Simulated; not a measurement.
# Relaxation around Ti on the Si site in Si₃N₄

Ti on the Si site in Si₃N₄, a crystal with space group P6₃/m: charge state −1, in a supercell of 126 atoms whose total spin moment was set to 1 μB. The atoms were relaxed with PBEsol.

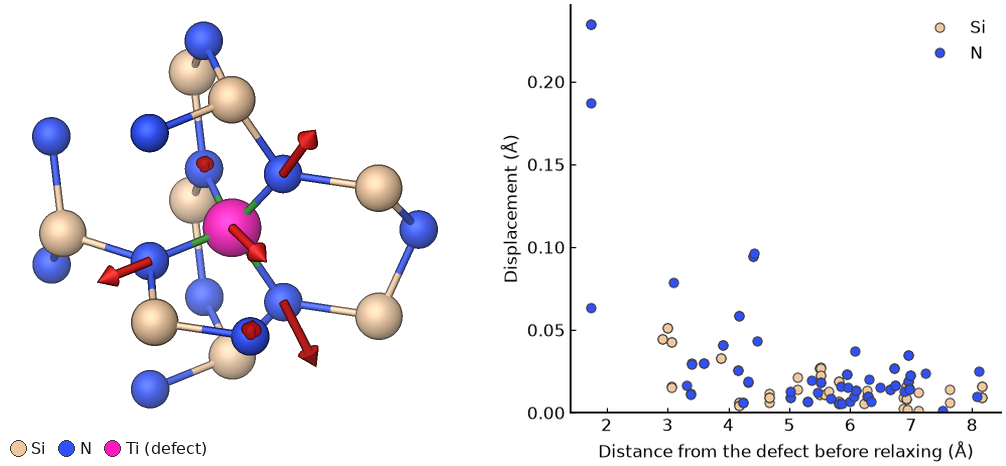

Left: the surroundings of the defect before relaxing, with arrows 6 times as long as the displacements. Right: how far each other atom moves.

The nearest neighbours of the Ti atom are four N. Their distance from it grows from 1.74 to 1.93 Å on average. They don't all do so alike: afterwards they lie between 1.90 and 1.98 Å away. Ti itself leaves the site's centre by 0.19 Å. The largest displacement of another atom is 0.23 Å; beyond 4.4 Å, half the shortest distance between a defect and its periodic image, no atom moves by more than 0.10 Å.

Run time: 10 min on 4 threads of Arm Neoverse V1, shared host (relaxation of atoms, PBEsol, spin-polarised, TiSi53N72, 126 atoms, charge -1, k-mesh 1×1×1, cutoff 420 eV).
